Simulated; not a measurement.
# Hyperfine shifts in Li3MnPCO7 from spin-polarised DFT

Wanted: contact shifts and dipolar anisotropies of 7Li, 31P and 13C in paramagnetic Li3MnPCO7 at 320 K.

Program: an electronic-structure code. Level of theory: DFT, PBEsol+U, plane-wave PAW, default files (PAW set soft_2), collinear spin, scalar-relativistic. Results are calculated unless marked as measured.

## (1) Starting point

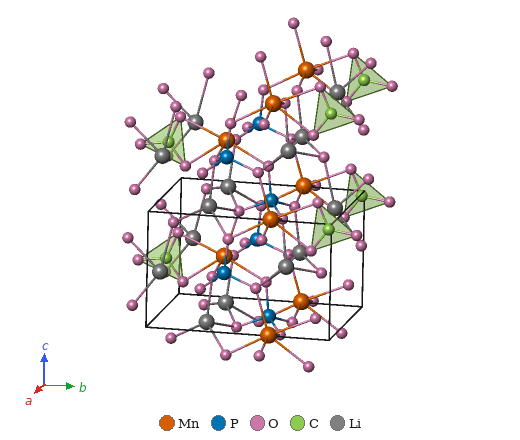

The starting structure, seen slightly off an axis (manganese orange, phosphorus blue, oxygen pink, carbon green, lithium grey). 1×1×2 cells are drawn. Some periodic images of atoms are drawn too.

The cell is a computed entry of the Materials Project; it need not be the form that is stable at ambient conditions. The atoms were relaxed beforehand at this level of theory at fixed cell, with all moments parallel.

## (2) All moments parallel

With all Mn moments parallel, the spin density at each nucleus is that of the fully magnetised paramagnet. A Hubbard U holds the open shell closer to the ion than the plain functional does, which changes how much spin reaches the ligands.

Input file input.yaml:

```yaml
crystal:
  lattice:
    - [6.710929, 0.0, 0.0]
    - [0.0, 8.330014, 0.0]
    - [0.0, 0.0, 5.280658]
  atoms:
    - { symbol: Mn, position: [0.0, 0.6692708652, 1.006295824], spin: 5.0 }
    - { symbol: Mn, position: [0.5, 0.3307291348, 0.506295824], spin: 5.0 }
    - { symbol: P, position: [0.0, 0.4202851178, 0.5153216979] }
    - { symbol: P, position: [0.5, 0.5797148822, 0.0153216979] }
    - { symbol: O, position: [0.3165354312, 0.6765825538, 0.919845914] }
    - { symbol: O, position: [0.6834645688, 0.6765825538, 0.919845914] }
    - { symbol: O, position: [0.5, 0.4056911242, 0.9026438797] }
    - { symbol: O, position: [0.0, 0.4383497524, 0.8091996408] }
    - { symbol: O, position: [0.0, 0.8915634936, 0.7592993626] }
    - { symbol: O, position: [0.5, 0.0765827889, 0.6798690895] }
    - { symbol: O, position: [0.5, 0.8619666734, 0.4207128052] }
    - { symbol: O, position: [0.1834645688, 0.3234174462, 0.419845914] }
    - { symbol: O, position: [0.8165354312, 0.3234174462, 0.419845914] }
    - { symbol: O, position: [0.0, 0.5943088758, 0.4026438797] }
    - { symbol: O, position: [0.5, 0.5616502476, 0.3091996408] }
    - { symbol: O, position: [0.5, 0.1084365064, 0.2592993626] }
    - { symbol: O, position: [0.0, 0.9234172111, 0.1798690895] }
    - { symbol: O, position: [0.0, 0.1380333266, 0.9207128052] }
    - { symbol: C, position: [0.0, 0.9852332077, 0.9556701727] }
    - { symbol: C, position: [0.5, 0.0147667923, 0.4556701727] }
    - { symbol: Li, position: [0.5, 0.9290610408, 0.9877582268] }
    - { symbol: Li, position: [0.7897038105, 0.293478397, 1.0172017363] }
    - { symbol: Li, position: [0.2102961895, 0.293478397, 1.0172017363] }
    - { symbol: Li, position: [0.0, 0.0709389592, 0.4877582268] }
    - { symbol: Li, position: [0.7102961895, 0.706521603, 0.5172017363] }
    - { symbol: Li, position: [0.2897038105, 0.706521603, 0.5172017363] }
magnetization:
  spin_polarized: true
kpoints:
  mp_grid: { grid: [4, 3, 4] }
scf:
  lower_state_search: "off"
  occupations: { method: fermi_dirac, width: 0.02 }
hamiltonian:
  xc: pbesol
  hubbard: [{ species: Mn, l: d, u_eff: 3.9 }]
output:
  efg:
    contact_densities: true
    quadrupole_moments_barn: { Mn: 0.33, O: -0.02558, Li: -0.0401 }
  forces: false
  write_density: true
  write_potential: true
  elf: true
  volumetric_format: npy
```

Run with:

```
$ dft run input.yaml --threads 4 --pin off --max-ram 16384MiB --backend cpu --events-out ev --progress --plain --runs-dir out
```

Numbers of over 12 decimals in the logs are rounded to 6 here.

The log of the run:

```text
[a pick of lines, long numbers rounded; other set-up, energy and force rows are left out]
Functional definition: PBEsol
Crystal: 26 atoms, lattice volume = 295.200 Å³
Basis set: ecut = 420 eV, 5761 PW (Γ)
Symmetry: 4 space group operations
Magnetic group: BNS 31.123 (UNI 221), of the structure as read, at distance tolerance 6.7e-5 Å
k-points: 18 of 48 (time reversal used)
Functional: x = pbesol(κ = 0.804, μ = 0.123457), c = pbesol(β = 0.046)
SCF iter   1: F=—  HF=-18833.118907 eV  |F-HF|=—  |Δ(HF+E_count)|=         —  Δρ=3.26e-1 (↑9.52e-2 ↓3.26e-1)  dr2=6.71e2  dr2_m=4.35e1  M=1.676 μB ∫|m|=1.989 μB  β_m=0.30  ethr=3.10e-3  ⟨swp⟩=6.2  Hψ=16436  notcnv=0  defer=358
preconditioner: auto → Kerker (q_TF=auto, 2.437 Å⁻¹)  [metal: Δε(μ)=0.017 eV  Ē_g=15.216 eV  σ=0.020 eV  W_gap=0.21  n_scr=70 (ndim 8)  ℏωp=23.9 eV  f_vac=0.000  D(μ)=12.92/eV (n_scr^D=112)]
SCF iter   2: F=—  HF=-18804.190182 eV  |F-HF|=—  |Δ(HF+E_count)|=    2.89e1  Δρ=6.65e-2 (↑6.65e-2 ↓5.89e-2)  dr2=3.20e1  dr2_m=1.85e-1  M=10.000 μB ∫|m|=10.005 μB  β_m=0.30  ethr=3.10e-3  ⟨swp⟩=6.7  Hψ=11477  notcnv=0  defer=800
preconditioner: auto → Resta (q_TF=auto, 2.437 Å⁻¹)  ε∞=3.3  [insulator: Δε(μ)=2.794 eV  Ē_g=15.887 eV  σ=0.020 eV  W_gap=1.00  n_scr=70 (ndim 8)  ℏωp=23.9 eV  f_vac=0.000  D(μ)=0.00/eV (n_scr^D=0)  ε∞_Penn≈3.3]
SCF iter   3: F=—  HF=-18796.646883 eV  |F-HF|=—  |Δ(HF+E_count)|=    7.54e0  Δρ=3.38e-2 (↑3.19e-2 ↓3.38e-2)  dr2=8.82e0  dr2_m=7.55e-2  M=10.000 μB ∫|m|=10.004 μB  β_m=0.30  ethr=3.10e-3  ⟨swp⟩=3.9  Hψ=7846  notcnv=0  defer=801
SCF iter   4: F=—  HF=-18795.125397 eV  |F-HF|=—  |Δ(HF+E_count)|=    1.52e0  Δρ=2.02e-2 (↑1.63e-2 ↓2.02e-2)  dr2=2.55e0  dr2_m=1.04e-1  M=10.000 μB ∫|m|=10.005 μB  β_m=0.45  ethr=3.10e-3  ⟨swp⟩=3.3  Hψ=7532  notcnv=0  defer=789
SCF iter   5: F=—  HF=-18795.287145 eV  |F-HF|=—  |Δ(HF+E_count)|=   1.62e-1  Δρ=8.08e-3 (↑6.72e-3 ↓8.08e-3)  dr2=4.03e-1  dr2_m=3.50e-2  M=10.000 μB ∫|m|=10.010 μB  β_m=0.65  ethr=1.70e-3  ⟨swp⟩=3.8  Hψ=6923  notcnv=0  defer=787
SCF iter   6: F=—  HF=-18795.458162 eV  |F-HF|=—  |Δ(HF+E_count)|=   1.71e-1  Δρ=1.73e-3 (↑1.73e-3 ↓1.41e-3)  dr2=2.96e-2  dr2_m=2.64e-4  M=10.000 μB ∫|m|=10.016 μB  β_m=0.72  ethr=2.69e-4  ⟨swp⟩=4.5  Hψ=7575  notcnv=0  defer=800
SCF iter   7: F=—  HF=-18795.467062 eV  |F-HF|=—  |Δ(HF+E_count)|=   8.90e-3  Δρ=9.61e-4 (↑9.61e-4 ↓9.15e-4)  dr2=8.97e-3  dr2_m=4.82e-5  M=10.000 μB ∫|m|=10.016 μB  β_m=0.67  ethr=1.97e-5  ⟨swp⟩=4.2  Hψ=6616  notcnv=0  defer=789
SCF iter   8: F=—  HF=-18795.468717 eV  |F-HF|=—  |Δ(HF+E_count)|=   1.65e-3  Δρ=3.06e-4 (↑2.97e-4 ↓3.06e-4)  dr2=1.36e-3  dr2_m=2.49e-6  M=10.000 μB ∫|m|=10.016 μB  β_m=0.84  ethr=5.98e-6  ⟨swp⟩=2.7  Hψ=5774  notcnv=0  defer=789
SCF iter   9: F=—  HF=-18795.470174 eV  |F-HF|=—  |Δ(HF+E_count)|=   1.46e-3  Δρ=2.41e-4 (↑2.41e-4 ↓2.21e-4)  dr2=5.09e-4  dr2_m=6.33e-6  M=10.000 μB ∫|m|=10.016 μB  β_m=0.76  ethr=9.05e-7  ⟨swp⟩=2.9  Hψ=5803  notcnv=0  defer=789
SCF iter  10: F=—  HF=-18795.470230 eV  |F-HF|=—  |Δ(HF+E_count)|=   5.56e-5  Δρ=4.47e-5 (↑4.47e-5 ↓4.33e-5)  dr2=2.51e-5  dr2_m=6.33e-8  M=10.000 μB ∫|m|=10.016 μB  β_m=0.74  ethr=3.39e-7  ⟨swp⟩=2.4  Hψ=5578  notcnv=0  defer=789
SCF iter  11: F=—  HF=-18795.470198 eV  |F-HF|=—  |Δ(HF+E_count)|=   3.21e-5  Δρ=2.19e-5 (↑2.19e-5 ↓1.57e-5)  dr2=3.47e-6  dr2_m=1.67e-7  M=10.000 μB ∫|m|=10.016 μB  β_m=0.86  ethr=1.67e-8  ⟨swp⟩=2.8  Hψ=6000  notcnv=0  defer=789
SCF iter  12: F=—  HF=-18795.470200 eV  |F-HF|=—  |Δ(HF+E_count)|=   2.53e-6  Δρ=1.36e-5 (↑1.36e-5 ↓1.31e-5)  dr2=1.80e-6  dr2_m=4.50e-9  M=10.000 μB ∫|m|=10.016 μB  β_m=0.79  ethr=2.32e-9  ⟨swp⟩=2.6  Hψ=5341  notcnv=0  defer=789
SCF iter  13: F=—  HF=-18795.470200 eV  |F-HF|=—  |Δ(HF+E_count)|=   3.60e-8  Δρ=5.06e-6 (↑5.06e-6 ↓5.01e-6)  dr2=2.43e-7  dr2_m=2.61e-9  M=10.000 μB ∫|m|=10.016 μB  β_m=0.73  ethr=1.20e-9  ⟨swp⟩=2.1  Hψ=5257  notcnv=0  defer=789
SCF iter  14: F=-18795.470200 eV  HF=-18795.470200 eV  |F-HF|=5.55e-9  |Δ(HF+E_count)|=   1.13e-8  Δρ=1.07e-6 (↑1.07e-6 ↓1.00e-6)  dr2=1.16e-8  dr2_m=3.51e-10  M=10.000 μB ∫|m|=10.016 μB  ethr=6.67e-11  ⟨swp⟩=16.2  Hψ=21182  notcnv=0
SCF 1 converged in 14 iterations: F = -18795.470200 eV  dr2 = 1.16e-8
SCF converged after 14 iterations
Magnetization: 10.0000 μB (80.0000 up, 70.0000 down)
Absolute magnetization: 10.0160 μB (∫|ρ↑−ρ↓|, with the PAW one-centre terms)
Per-site moments (μB) at R_I (Å): [(4.243992, 0.896610), (4.243992, 0.896610), (0.00582661, 0.641857), (0.00582661, 0.641857), (0.016873, 0.641857), (0.016873, 0.641857), (0.017314, 0.646381), (0.016239, 0.643148), (0.013580, 0.535317), (0.012959, 0.532558), (0.00255654, 0.530534), (0.016873, 0.641857), (0.016873, 0.641857), (0.017314, 0.646381), (0.016239, 0.643148), (0.013580, 0.535317), (0.012959, 0.532558), (0.00255654, 0.530534), (0.00149926, 0.530534), (0.00149926, 0.530534), (0.00111203, 0.840681), (0.000152695, 0.817541), (0.000152695, 0.817541), (0.00111203, 0.840681), (0.000152695, 0.817541), (0.000152695, 0.817541)]
Free energy (F): -18795.470200 eV
Fermi energy:    6.029182 eV
--- PAW observables at the nuclei: V_zz in 10²¹ V/m², potentials from the cell's mean, atoms counted from 1 ---
  atom   1  Mn V_zz =    +1.420673   η = 0.6740   by run symmetry: allowed   C_q = +11.3361 MHz
[...]
atom   8  O  V_zz =    +9.478344   η = 0.0063   by run symmetry: allowed   C_q = -5.8626 MHz
            electrostatic potential = -618.837353 V   contact ρ = 2142.397919 e/Å³   contact ρ_s (e/Å³): all electrons +0.379977, valence +0.402485
  atom   9  O  V_zz =   +10.673476   η = 0.6722   by run symmetry: allowed   C_q = -6.6018 MHz
            electrostatic potential = -618.722028 V   contact ρ = 2143.198362 e/Å³   contact ρ_s (e/Å³): all electrons +0.265506, valence +0.292549
  atom  10  O  V_zz =   +10.485830   η = 0.7436   by run symmetry: allowed   C_q = -6.4857 MHz
            electrostatic potential = -618.669055 V   contact ρ = 2143.166815 e/Å³   contact ρ_s (e/Å³): all electrons +0.256241, valence +0.282256
  atom  11  O  V_zz =   +11.056897   η = 0.9373   by run symmetry: allowed   C_q = -6.8389 MHz
            electrostatic potential = -618.819282 V   contact ρ = 2142.489972 e/Å³   contact ρ_s (e/Å³): all electrons +0.014416, valence +0.020883
  atom  12  O  V_zz =    +8.365510   η = 0.1587   by run symmetry: allowed   C_q = -5.1742 MHz
            electrostatic potential = -618.826215 V   contact ρ = 2142.711606 e/Å³   contact ρ_s (e/Å³): all electrons +0.399486, valence +0.422752
  atom  13  O  V_zz =    +8.365510   η = 0.1587   by run symmetry: allowed   C_q = -5.1742 MHz
            electrostatic potential = -618.826215 V   contact ρ = 2142.711606 e/Å³   contact ρ_s (e/Å³): all electrons +0.399486, valence +0.422752
  atom  14  O  V_zz =    +8.125538   η = 0.0061   by run symmetry: allowed   C_q = -5.0258 MHz
            electrostatic potential = -618.650230 V   contact ρ = 2142.749242 e/Å³   contact ρ_s (e/Å³): all electrons +0.335808, valence +0.362510
  atom  15  O  V_zz =    +9.478344   η = 0.0063   by run symmetry: allowed   C_q = -5.8626 MHz
            electrostatic potential = -618.837353 V   contact ρ = 2142.397919 e/Å³   contact ρ_s (e/Å³): all electrons +0.379977, valence +0.402485
  atom  16  O  V_zz =   +10.673476   η = 0.6722   by run symmetry: allowed   C_q = -6.6018 MHz
            electrostatic potential = -618.722028 V   contact ρ = 2143.198362 e/Å³   contact ρ_s (e/Å³): all electrons +0.265506, valence +0.292549
  atom  17  O  V_zz =   +10.485830   η = 0.7436   by run symmetry: allowed   C_q = -6.4857 MHz
            electrostatic potential = -618.669055 V   contact ρ = 2143.166815 e/Å³   contact ρ_s (e/Å³): all electrons +0.256241, valence +0.282256
  atom  18  O  V_zz =   +11.056897   η = 0.9373   by run symmetry: allowed   C_q = -6.8389 MHz
            electrostatic potential = -618.819282 V   contact ρ = 2142.489972 e/Å³   contact ρ_s (e/Å³): all electrons +0.014416, valence +0.020883
  atom  19  C  V_zz =    +2.599865   η = 0.0151   by run symmetry: allowed
            electrostatic potential = -407.919621 V   contact ρ = 860.157826 e/Å³   contact ρ_s (e/Å³): all electrons +0.022788, valence +0.025558
  atom  20  C  V_zz =    +2.599865   η = 0.0151   by run symmetry: allowed
            electrostatic potential = -407.919621 V   contact ρ = 860.157826 e/Å³   contact ρ_s (e/Å³): all electrons +0.022788, valence +0.025558
  atom  21  Li V_zz =    +0.247853   η = 0.2758   by run symmetry: allowed   C_q = -0.2403 MHz
            electrostatic potential = -166.203977 V   contact ρ = 92.831719 e/Å³   contact ρ_s (e/Å³): all electrons +0.007255, valence +0.007160
  atom  22  Li V_zz =    +0.157827   η = 0.6821   by run symmetry: allowed   C_q = -0.1530 MHz
            electrostatic potential = -166.351840 V   contact ρ = 92.855859 e/Å³   contact ρ_s (e/Å³): all electrons -0.000740, valence -0.000741
  atom  23  Li V_zz =    +0.157827   η = 0.6821   by run symmetry: allowed   C_q = -0.1530 MHz
            electrostatic potential = -166.351840 V   contact ρ = 92.855859 e/Å³   contact ρ_s (e/Å³): all electrons -0.000740, valence -0.000741
  atom  24  Li V_zz =    +0.247853   η = 0.2758   by run symmetry: allowed   C_q = -0.2403 MHz
            electrostatic potential = -166.203977 V   contact ρ = 92.831719 e/Å³   contact ρ_s (e/Å³): all electrons +0.007255, valence +0.007160
  atom  25  Li V_zz =    +0.157827   η = 0.6821   by run symmetry: allowed   C_q = -0.1530 MHz
            electrostatic potential = -166.351840 V   contact ρ = 92.855859 e/Å³   contact ρ_s (e/Å³): all electrons -0.000740, valence -0.000741
  atom  26  Li V_zz =    +0.157827   η = 0.6821   by run symmetry: allowed   C_q = -0.1530 MHz
            electrostatic potential = -166.351840 V   contact ρ = 92.855859 e/Å³   contact ρ_s (e/Å³): all electrons -0.000740, valence -0.000741
--- Band table (eV; the first three rows and the last of 36) ---
  k-point 0 ↑: bands = ["-75.6656", "-75.6656", "-44.5737", "-44.5737", "-44.5397", "-44.5397", "-44.5300", "-44.5300", "-39.5862", "-39.5861", "-39.4704", "-39.4703", "-39.4608", "-39.4608", "-17.9493", "-17.9007", "-16.7106", "-16.5658", "-14.8426", "-14.8097", "-14.6721", "-14.6406", "-14.3243", "-14.2181", "-14.1273", "-14.0352", "-14.0211", "-13.9826", "-4.4415", "-4.1835", "-3.8490", "-3.7511", "-2.6803", "-2.6 [...]
  k-point 1 ↑: bands = ["-75.6656", "-75.6656", "-44.5737", "-44.5737", "-44.5397", "-44.5397", "-44.5300", "-44.5300", "-39.5861", "-39.5861", "-39.4704", "-39.4703", "-39.4609", "-39.4609", "-17.9382", "-17.9038", "-16.6809", "-16.5773", "-14.8357", "-14.8094", "-14.6811", "-14.6625", "-14.3099", "-14.2294", "-14.1344", "-14.0726", "-14.0159", "-13.9887", "-4.3807", "-4.1682", "-3.7722", "-3.6751", "-2.6026", "-2.5 [...]
  k-point 2 ↑: bands = ["-75.6656", "-75.6656", "-44.5737", "-44.5737", "-44.5397", "-44.5397", "-44.5300", "-44.5300", "-39.5861", "-39.5861", "-39.4703", "-39.4703", "-39.4610", "-39.4610", "-17.9170", "-17.9170", "-16.6200", "-16.6200", "-14.8177", "-14.8177", "-14.6889", "-14.6889", "-14.2664", "-14.2664", "-14.1271", "-14.1271", "-14.0028", "-14.0028", "-4.2479", "-4.2479", "-3.6223", "-3.6223", "-2.5122", "-2.5 [...]
  k-point 17 ↓: bands = ["-70.6505", "-70.6505", "-39.6539", "-39.6539", "-39.6098", "-39.6098", "-39.5946", "-39.5946", "-39.5841", "-39.5841", "-39.4699", "-39.4699", "-39.4609", "-39.4609", "-17.8887", "-17.8887", "-16.5572", "-16.5572", "-14.7996", "-14.7996", "-14.6535", "-14.6535", "-14.1993", "-14.1993", "-14.1146", "-14.1146", "-13.9225", "-13.9225", "-3.9488", "-3.9488", "-3.6268", "-3.6268", "-2.3257", "-2. [...]
Occupation matrices written to <dir>
```

It took 59 s on 4 threads of Arm Neoverse V2, shared host; peak memory 1.6 GiB.

The cell holds 10.00 μB on 2 Mn, so S = 2.50. The contact field is B = (2μ₀/3) μB ρ_s, 7.769 T for 1 e/Å³, and A_iso = γB/(2πS) sums over all ions. The valence part leaves out the polarisation of the shells that the files keep in the core (H has none; for Li and Na most or all inner electrons count as valence):

```tsv
site	atom	atoms in cell	links to Mn	field (T)	valence part (T)	A_iso (MHz)
Li(1)	21	2	4 Mn through links of 119° (2), 150° (1) and 171° (1)	0.0564	0.0556	0.373
Li(2)	22	4	3 Mn through links of 97 to 104° (3)	-0.00575	-0.00576	-0.0380
P	3	2	4 Mn through links of 124 to 129° (2) and 134° (2)	2.71	2.65	18.7
C	19	2	1 Mn through links of 90 to 92° (2)	0.177	0.199	0.758
O(1)	5	4	bonded to 1 Mn at 2.17 Å	3.10	3.28	-7.17
O(2)	7	2	bonded to 1 Mn at 2.18 Å	2.61	2.82	-6.03
O(3)	8	2	bonded to 1 Mn at 2.19 Å	2.95	3.13	-6.82
O(4)	9	2	bonded to 1 Mn at 2.26 Å	2.06	2.27	-4.76
O(5)	10	2	bonded to 1 Mn at 2.31 Å	1.99	2.19	-4.60
O(6)	11	2	no Mn within 3.2 Å	0.112	0.162	-0.259
```

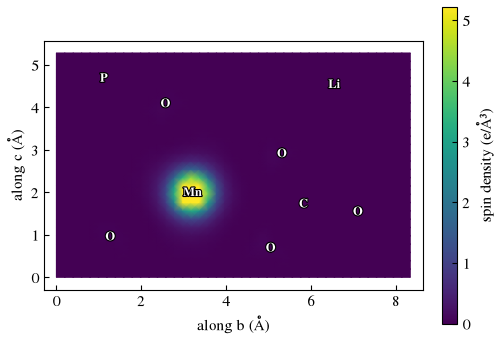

Spin density in the bc plane at fractional x = 0.000, with atoms of Mn and P and O and C and Li within 0.2 Å of it. The map starts off the cell's origin, so that atoms lie inside it.

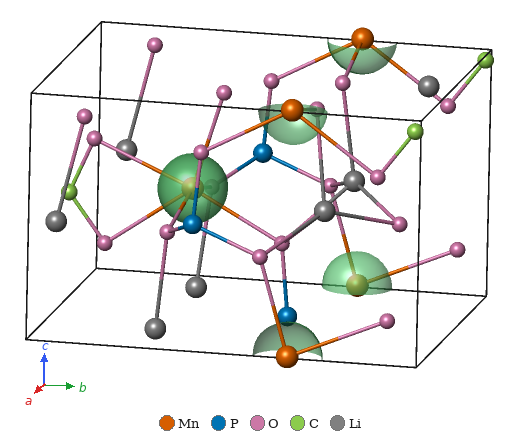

Surface of spin density = 0.61 e/Å³, which holds about 70 % of the integral of its size. Bonds to atoms that aren't drawn are left out.

(Part 1 of 2 ends here.)

[Logs are printed without paths, hosts, clocks, repeated set-up lines and the standing remarks that a program may print on its own settings, such as how far it seeks lower states.]

[Hosts, paths, dates, database ids (printed as entryN), source tags and the programs' standing remarks are cut or masked in the printed files.]
